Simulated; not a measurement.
**Single-point calculation, with input and output: Li₃Mg₃Cl**

Li₃Mg₃Cl (slab, 7 atoms in the cell), computed with DFT PBE+D3(BJ), scalar-relativistic, plane waves, PAW, no spin polarisation.

The structure derives from a Materials Project entry. Figures and captions count atoms from 1; the log counts them from 0 in places.

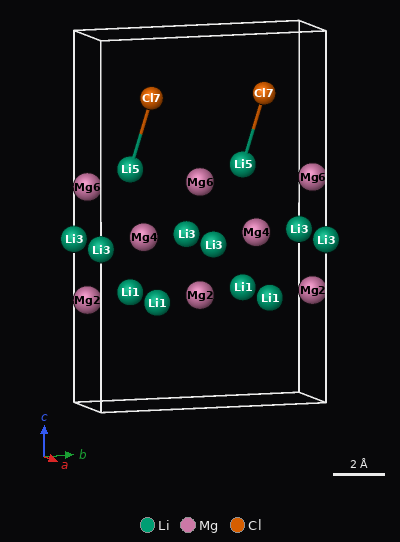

**Figure 1.** The structure as given in the input (ball-and-stick view of the 1 × 2 repeat of the cell, with the vacuum cut short, seen slightly off an axis; atoms are numbered from 1 in the order of the input).

## Summary

| quantity | value |
| --- | --- |
| outcome | converged |
| electrons treated | 46 |
| free energy | −7465.4369 eV |
| work function, top face | 8.03 eV |
| work function, bottom face | 3.78 eV |
| Fermi energy | −2.046 eV |
| gap on the k-point mesh | none (metallic) |
| work function (upper face) | 8.03 eV |
| largest force (length of the vector) | 1.327 eV/Å |
| hardware | 1 thread of Intel Xeon @ 2.50GHz (Skylake/Cascade Lake), 189 GiB of memory available, shared host |
| wall time | 48 s |
| peak memory | 0.56 GiB |

## Input file
```yaml
crystal:
  lattice:
    - [3.3471815451, 0.0, 0.0]
    - [0.0, 4.7336295368, 0.0]
    - [0.0, 0.0, 21.9371466996]
  atoms:
    - { symbol: Li, position: [0.0, 0.5, 0.1823391189] }
    - { symbol: Mg, position: [0.5, 0.0, 0.1823391189] }
    - { symbol: Li, position: [0.0, 0.0, 0.2844533007] }
    - { symbol: Mg, position: [0.5, 0.5, 0.2928072266] }
    - { symbol: Li, position: [0.0, 0.5, 0.4073978636] }
    - { symbol: Mg, position: [0.5, 0.0, 0.3894931673] }
    - { symbol: Cl, position: [0.375, 0.6, 0.5441522028] }
basis:
  ecutwfc: 420
kpoints:
  mp_grid: { grid: [8, 6, 1] }
hamiltonian:
  xc: pbe
  dispersion: d3bj
scf:
  occupations: { method: gaussian, width: 0.1 }
output:
  forces: true
  eigenvalues: true
efield:
  axis: 3
  dipole_correction: true
  ramp_width: 0.04
```

Command:
```bash
dft run input.yaml --threads 1 --pin off --max-ram 3072MiB --backend cpu --events-out ev --progress --plain --runs-dir out
```

## What the program printed
```
Engine: dft, x86_64-unknown-linux-gnu
Pseudopotentials: kind: paw
Pseudopotential: Li, paw, valence charge 3, recommended cutoff 420 eV (normal), Li.paw
Pseudopotential: Mg, paw, valence charge 10, recommended cutoff 420 eV (normal), Mg.paw
Pseudopotential: Cl, paw, valence charge 7, recommended cutoff 420 eV (normal), Cl.paw
Functional definition: PBE
  parameter kappa = 0.804
  parameter beta = 0.06672455060314922
  exchange = pbe_x(kappa = kappa, mu = beta*pi^2/3)
  correlation = pbe_c(beta = beta)
Crystal: 7 atoms, lattice volume = 347.579 Å³
Basis set: ecut = 420 eV, 6777 PW (Γ), exchange–correlation on 48×64×300 points (8 copies of the dense FFT grid, shifted against one another)
Bands: 30, of which v1, the nominal top of the filled ones, is band 23 counted from 1 (22 counted from 0)
Symmetry: 1 space group operations
Space group: P1 (ITA 1), of the structure as read, at distance tolerance 7.0e-5 Å
k-points: 26 of 48 (time reversal used)
Non-local potential: Li, projectors of the file, l = 0: 3, l = 1: 2, l = 2: 1
Non-local potential: Mg, projectors of the file, l = 0: 3, l = 1: 2, l = 2: 1
Non-local potential: Cl, projectors of the file, l = 0: 2, l = 1: 2, l = 2: 2
PAW form: soft (Blöchl's): semilocal exchange-correlation on the pseudo side does not see the compensation charge
PAW one-centre angular grid: Li, 110 points (default); XC on 64 Gauss nodes
PAW one-centre angular grid: Mg, 110 points (default); XC on 64 Gauss nodes
PAW one-centre angular grid: Cl, 110 points (default); XC on 64 Gauss nodes
Initial density: superposition of atomic densities (neutral atoms: chi_scale 0, normalization atom), corrected by the library's trained network
Initial wavefunctions: pseudopotential atomic-orbital guess
Functional: x = pbe(κ = 0.804, μ = 0.2195149727645171), c = pbe(β = 0.06672455060314922)
SCF iter   1: F=—  HF=-7465.797729 eV  |F-HF|=—  |Δ(HF+E_count)|=         —  Δρ=1.76e-2  dr2=1.51e1  ethr=1.77e-3  p=-0.453 e·Å  D=-2.36e-1 V/Å  ΔV_dip=5.17 eV  dr2_dipole=8.72e0  V_vac-E_F(+/−)=8.35/3.17 eV  ⟨swp⟩=13.4  Hψ=5168  notcnv=0
efield: sawtooth ramp at fractional position 0.8432 (placed from the atoms, in the widest stretch of the axis that holds none; the zero of the levels goes with the place), width 0.0400; the density the first Hamiltonian is built on has a dipole p = -0.453 e·Å; the dipole correction subtracts the counter field D = -2.36e-1 V/Å, which shifts the + side's vacuum level by +5.17 eV against the − side's; the planar-averaged density in the ramp window peaks in size at 4.8e-5 e/Å³
preconditioner: auto → LDOS  [metal: Δε(μ)=0.044 eV  Ē_g=3.957 eV  σ=0.100 eV  W_gap=0.24  n_scr=36 (ndim 8)  ℏωp=7.5 eV  f_vac=0.495  D(μ)=5.43/eV (n_scr^D=24)  β→1.0]
SCF iter   2: F=—  HF=-7465.808896 eV  |F-HF|=—  |Δ(HF+E_count)|=   1.12e-2  Δρ=2.21e-2  dr2=4.61e0  ethr=1.77e-3  p=-0.352 e·Å  D=-1.83e-1 V/Å  ΔV_dip=4.02 eV  dr2_dipole=1.78e0  V_vac-E_F(+/−)=8.00/3.98 eV  ⟨swp⟩=2.1  Hψ=1341  notcnv=0  defer=32
SCF iter   3: F=—  HF=-7465.620046 eV  |F-HF|=—  |Δ(HF+E_count)|=   1.89e-1  Δρ=1.65e-2  dr2=4.04e0  ethr=1.77e-3  p=-0.345 e·Å  D=-1.79e-1 V/Å  ΔV_dip=3.94 eV  dr2_dipole=1.77e0  V_vac-E_F(+/−)=7.89/3.95 eV  ⟨swp⟩=1.2  Hψ=878  notcnv=0  defer=30
SCF iter   4: F=—  HF=-7465.444180 eV  |F-HF|=—  |Δ(HF+E_count)|=   1.76e-1  Δρ=4.11e-3  dr2=2.60e-1  ethr=1.77e-3  p=-0.374 e·Å  D=-1.95e-1 V/Å  ΔV_dip=4.27 eV  dr2_dipole=1.36e-1  V_vac-E_F(+/−)=7.97/3.70 eV  ⟨swp⟩=2.0  Hψ=1051  notcnv=0  defer=25
SCF iter   5: F=—  HF=-7465.437910 eV  |F-HF|=—  |Δ(HF+E_count)|=   6.27e-3  Δρ=8.50e-4  dr2=1.87e-2  ethr=5.65e-4  p=-0.370 e·Å  D=-1.93e-1 V/Å  ΔV_dip=4.22 eV  dr2_dipole=2.58e-3  V_vac-E_F(+/−)=7.98/3.76 eV  ⟨swp⟩=1.0  Hψ=914  notcnv=0  defer=28
SCF iter   6: F=—  HF=-7465.437135 eV  |F-HF|=—  |Δ(HF+E_count)|=   7.75e-4  Δρ=5.13e-4  dr2=1.11e-2  ethr=4.06e-5  p=-0.374 e·Å  D=-1.95e-1 V/Å  ΔV_dip=4.28 eV  dr2_dipole=6.38e-3  V_vac-E_F(+/−)=8.04/3.77 eV  ⟨swp⟩=2.0  Hψ=825  notcnv=0  defer=28
SCF iter   7: F=—  HF=-7465.437012 eV  |F-HF|=—  |Δ(HF+E_count)|=   1.23e-4  Δρ=3.56e-4  dr2=5.62e-3  ethr=2.41e-5  p=-0.374 e·Å  D=-1.95e-1 V/Å  ΔV_dip=4.27 eV  dr2_dipole=3.31e-3  V_vac-E_F(+/−)=8.04/3.77 eV  ⟨swp⟩=1.1  Hψ=746  notcnv=0  defer=28
SCF iter   8: F=—  HF=-7465.436884 eV  |F-HF|=—  |Δ(HF+E_count)|=   1.28e-4  Δρ=2.13e-4  dr2=1.18e-3  ethr=1.22e-5  p=-0.373 e·Å  D=-1.94e-1 V/Å  ΔV_dip=4.26 eV  dr2_dipole=6.24e-4  V_vac-E_F(+/−)=8.04/3.78 eV  ⟨swp⟩=1.2  Hψ=748  notcnv=0  defer=28
SCF iter   9: F=—  HF=-7465.436818 eV  |F-HF|=—  |Δ(HF+E_count)|=   6.65e-5  Δρ=6.93e-5  dr2=1.26e-4  ethr=2.56e-6  p=-0.372 e·Å  D=-1.94e-1 V/Å  ΔV_dip=4.25 eV  dr2_dipole=6.19e-5  V_vac-E_F(+/−)=8.03/3.78 eV  ⟨swp⟩=1.7  Hψ=807  notcnv=0  defer=28
SCF iter  10: F=—  HF=-7465.436808 eV  |F-HF|=—  |Δ(HF+E_count)|=   1.03e-5  Δρ=5.13e-6  dr2=1.48e-7  ethr=2.75e-7  p=-0.372 e·Å  D=-1.94e-1 V/Å  ΔV_dip=4.25 eV  dr2_dipole=2.84e-9  V_vac-E_F(+/−)=8.03/3.78 eV  ⟨swp⟩=2.0  Hψ=876  notcnv=0  defer=28
SCF iter  11: F=—  HF=-7465.436869 eV  |F-HF|=—  |Δ(HF+E_count)|=   6.09e-5  Δρ=1.65e-6  dr2=3.58e-8  ethr=2.17e-10  p=-0.372 e·Å  D=-1.94e-1 V/Å  ΔV_dip=4.25 eV  dr2_dipole=1.60e-8  V_vac-E_F(+/−)=8.03/3.78 eV  ⟨swp⟩=15.2  Hψ=4284  notcnv=0
SCF iter  12: F=-7465.436869 eV  HF=-7465.436869 eV  |F-HF|=6.28e-10  |Δ(HF+E_count)|=   1.97e-8  Δρ=4.73e-7  dr2=1.39e-9  ethr=7.79e-11  p=-0.372 e·Å  D=-1.94e-1 V/Å  ΔV_dip=4.25 eV  dr2_dipole=4.24e-10  V_vac-E_F(+/−)=8.03/3.78 eV  ⟨swp⟩=3.1  Hψ=2407  notcnv=0
SCF 1 converged in 12 iterations: F = -7465.436869 eV  dr2 = 1.39e-9
  greatest PAW one-centre occupation: 1.000 electrons in one spin orbital (limit 2), on the Mg atom at site 3 (counted from 0), in its partial waves of l = 0
```

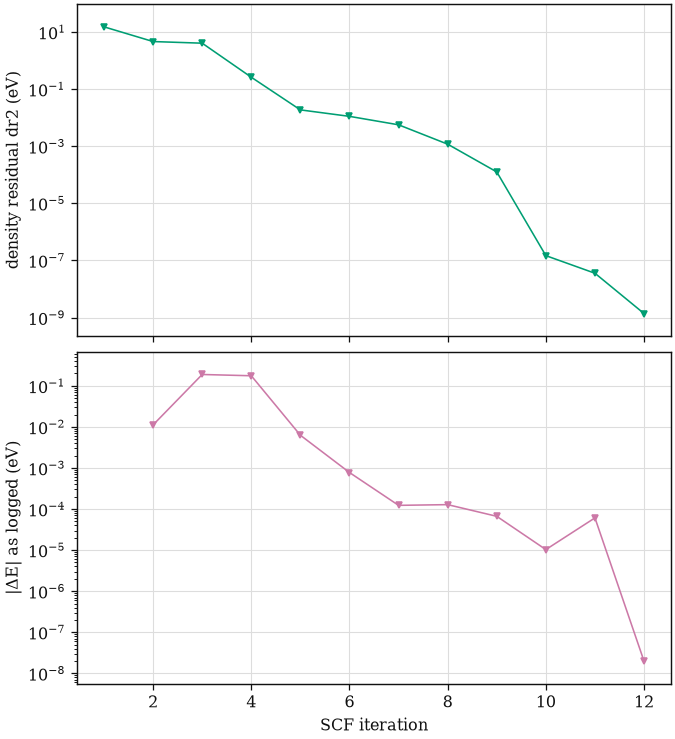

**Figure 2.** Convergence of the self-consistent field: density residual dr2 and size of the energy change against the SCF iteration. The residual falls at every step.

```
SCF converged after 12 iterations
Free energy (F): -7465.436869 eV
Harris-Foulkes:  -7465.436869 eV  (|F-HF|=6.28e-10)
Internal energy: -7465.404419 eV  (E = F + TS)
E sigma→0 (E₀):  -7465.420644 eV
Entropy (-TS):   -0.032450 eV (-4.636 meV/atom)
Fermi energy:    -2.045718 eV
Dipole field:    D = -0.193571 V/Å  (p = -0.371820 e·Å, saw-weighted, corrected)
Work function:   Φ+ = 8.0295 eV   Φ− = 3.7831 eV
Levels:          The Fermi level and band energies are counted from a zero that moves with the ramp; work functions are not
--- Per-component energies (eV) ---
  E_band       = -1646.648732
  E_kinetic    = 446.047897
  E_local      = -20902.150915  (includes V_loc(G=0)·N_el)
  E_nonlocal   = 216.782876
  E_hartree    = 9493.692439
  E_xc         = -220.324077
  E_vxc        = -267.767714  (∫ρ·V_xc dr)
  E_paw        = -1599.954607  (= ΣΔE_a)
  E_vpaw       = -120.092232  (= ΣTr[D̂ρ^β])
  E_aug_tail   = 0.000125  (compensation charges beyond the density's cutoff)
  E_efield     = 0.035987  (sawtooth field / dipole correction)
  E_vefield    = -6.855045  (∫n·V_field dr)
  E_ewald      = 5101.668820
  E_disp       = -1.202965  (pairwise vdW)
  E_smearing   = -0.032450  (= −TS)
  E_closure    = 0.000000  (closes the sum)
  Σ components = -7465.436869   (vs F -7465.436869, Δ=0.00e0)
--- Forces (eV/Å), atoms counted from 1 ---
  atom   1  Li     0.00251644    -0.00835659    -0.02091995
  atom   2  Mg    -0.00064328     0.00861039    -0.02223407
  atom   3  Li    -0.00547411    -0.00205293     0.17956111
  atom   4  Mg     0.00188926    -0.00273424    -0.03198111
  atom   5  Li     0.05028016     0.08752157     0.87206172
  atom   6  Mg    -0.03847763    -0.08989788     0.35011459
  atom   7  Cl    -0.01009663     0.00691378    -1.32658834
  max |Σ_I F_I| component: 1.40e-5 eV/Å
--- Band table (eV; the first three rows and the last of 26) ---
  k-point 0: bands = ["-78.2953", "-78.0599", "-77.7589", "-48.6423", "-48.5150", "-48.1177", "-45.0696", "-45.0481", "-45.0301", "-44.8356", "-44.8163", "-44.7888", "-44.5141", "-44.5110", "-44.5081", "-14.9219", "-7.4975", "-6.1246", "-3.9384", "-3.1365", "-2.7310", "-2.3022", "-1.7094", "-1.4983", "-0.8754", "-0.2373", "0.7577", "1.3347", "1.3878", "2.4777"]
  k-point 1: bands = ["-78.2953", "-78.0599", "-77.7589", "-48.6423", "-48.5150", "-48.1177", "-45.0696", "-45.0480", "-45.0301", "-44.8356", "-44.8163", "-44.7888", "-44.5141", "-44.5110", "-44.5081", "-14.9181", "-7.3364", "-5.9857", "-4.0299", "-3.3901", "-2.8292", "-2.7976", "-1.9418", "-1.7065", "-1.2336", "0.3783", "1.0528", "1.3436", "2.0874", "2.6845"]
  k-point 2: bands = ["-78.2953", "-78.0599", "-77.7589", "-48.6423", "-48.5150", "-48.1177", "-45.0696", "-45.0480", "-45.0301", "-44.8356", "-44.8163", "-44.7888", "-44.5141", "-44.5109", "-44.5081", "-14.9104", "-6.8558", "-5.6074", "-5.0032", "-3.5169", "-3.2056", "-2.9256", "-2.5677", "-1.7010", "-1.0703", "-0.5884", "1.2318", "1.8368", "3.1423", "3.3477"]
  k-point 25: bands = ["-78.2948", "-78.0594", "-77.7585", "-48.6401", "-48.5127", "-48.1153", "-45.0689", "-45.0473", "-45.0395", "-44.8348", "-44.8155", "-44.7983", "-44.5237", "-44.5102", "-44.5073", "-14.5581", "-3.8462", "-3.6354", "-3.3392", "-2.8901", "-2.8268", "-2.6958", "-2.5861", "-2.4190", "-2.0873", "-1.3866", "0.3058", "0.4929", "0.9502", "1.5707"]
```

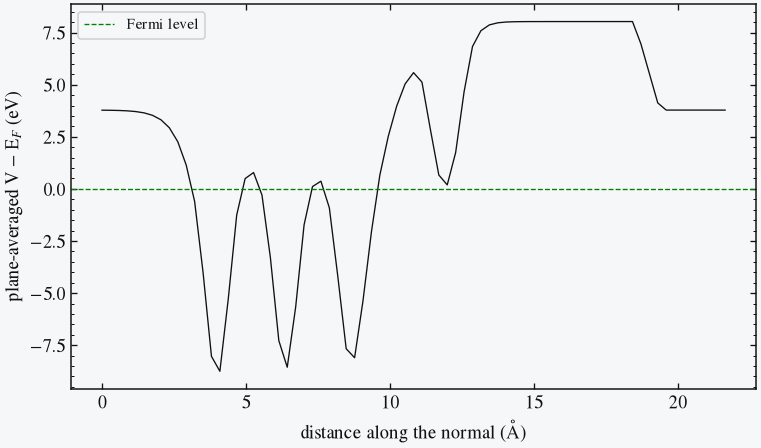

**Figure 3.** Plane average of the electrostatic potential energy of an electron across the cell, from the Fermi level. The vacuum level lies 8.03 eV above the Fermi level on the upper side and 3.78 eV on the lower.

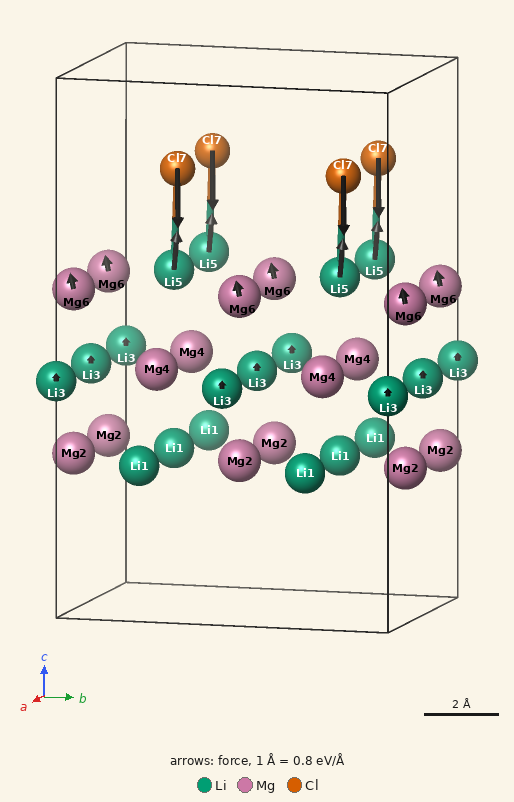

**Figure 4.** Forces on the atoms as black arrows (ball-and-stick view of the 2 × 2 repeat of the cell, with the vacuum cut short, seen slightly off an axis; atoms are numbered from 1 in the order of the input); the smallest are left out. The largest act on Cl7 (1.33 eV/Å); Li5 (0.88 eV/Å). The geometry is not a stationary point of this energy.
